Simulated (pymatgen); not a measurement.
# MgF₂ seen with X-rays and with neutrons

MgF₂ in the cubic space group Pa3̄; a = 4.761 Å. Both patterns were computed from this one structure by kinematic theory, for X-rays of 0.7749 Å and neutrons of 1.909 Å (nuclear scattering alone). The axis Q = 4π sin θ/λ doesn’t depend on the wavelength, so lines of the same planes stand at the same place.

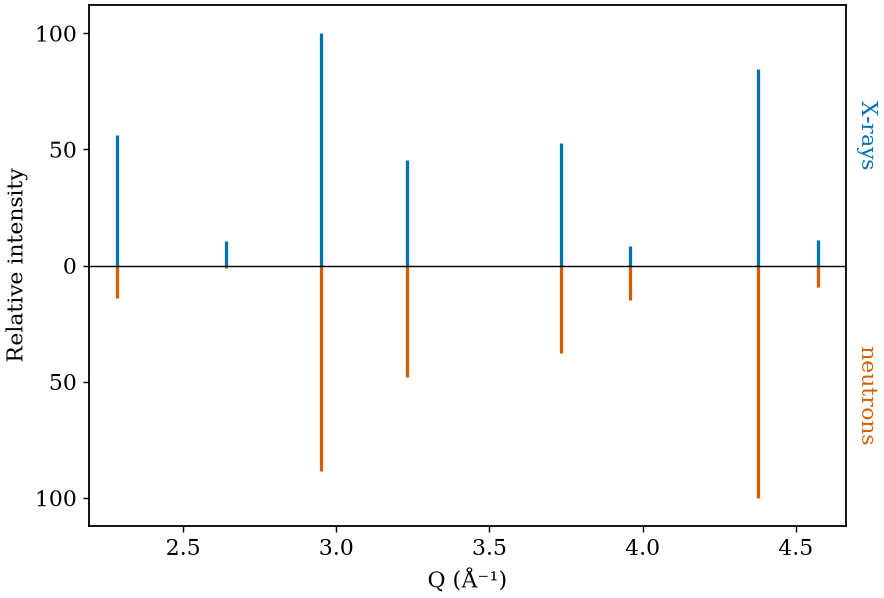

In the range that both cover, (210) (d = 2.129 Å) is the strongest line with X-rays and (311) (d = 1.436 Å) with neutrons. (111) goes from 56 % with X-rays to 14 % with neutrons. X-rays scatter from electrons, so Mg with 12 of them outweighs F with 9, and the atoms' scattering falls off towards high Q. Neutrons scatter from nuclei, without such a fall-off, and with scattering lengths that have nothing to do with the number of electrons: 5.4 fm for Mg and 5.7 fm for F. The X-ray pattern was computed with B factors of 0.4 to 0.5 Å², the neutron pattern with the atoms at rest. Both patterns are scaled to their strongest line in the range shown; lines under about 0.5 % are missing. This is not the usual form of MgF₂, which has the space group P4₂/mnm.

What the underlying runs cost (pymatgen, MgF2), all on 1 thread of AMD EPYC 7R43 (Zen 3), shared host:

| run | wall time |
| --- | --- |
| X-ray powder pattern | 1.9 s |
| neutron powder pattern | 2.2 s |
